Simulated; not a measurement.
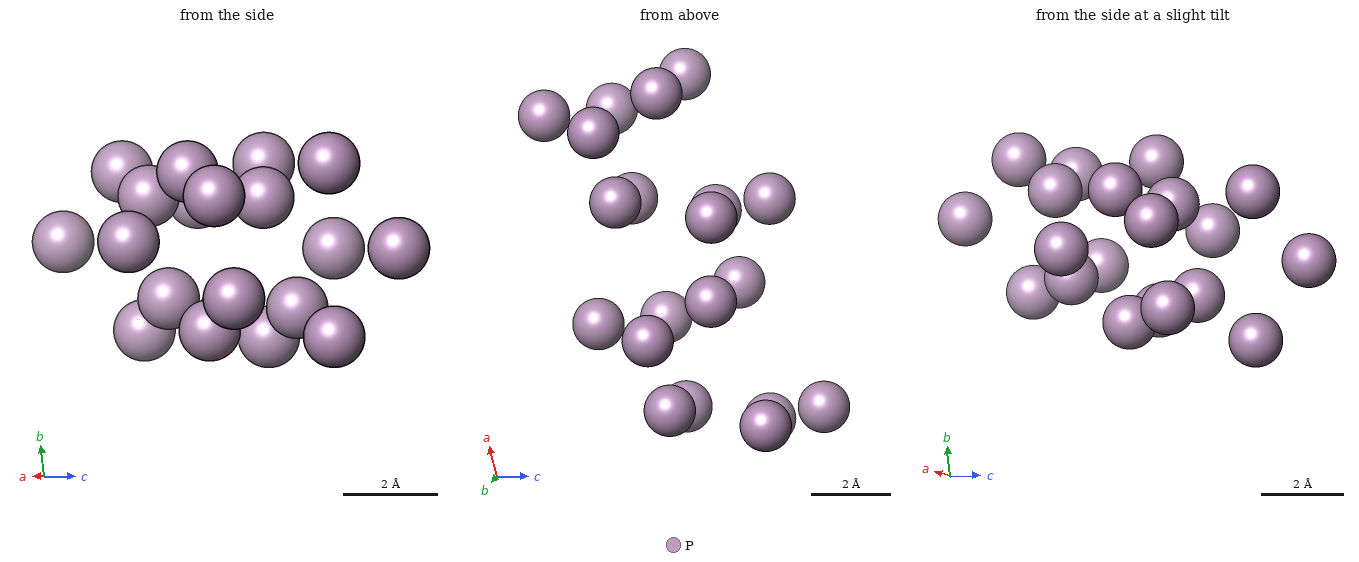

A spheres-only picture of a periodic sheet, seen from the side, from above and from the side at a slight tilt. The surface normal points up in side views; the vacuum is left out. 2×1 cells are drawn in the plane, with atoms at the edges repeated.

The cell holds 10 P.

### How far apart are the outermost atoms along the normal?

About 3.7 Å from the lowest to the highest atom.

### What is the order of the atomic planes, starting from the top?

Five planes: P / P / P / P / P.

Origin of the cell: a structure listed in the Materials Project. The cell was then strained or its atoms displaced on purpose. A calculation with the program used it as input.

At this level of theory the run's own cell isn't at rest (forces up to 6.2 eV/Å), so its distances can differ from those at equilibrium, the more so the softer the solid.

Timing: the r2SCAN single point behind this (10 atoms in its input) needed 62 s (wall time) on 2 threads of virtual AMD Turin (Zen 5), with a peak memory of 2.3 GiB. The host was shared, and the program was a development build.
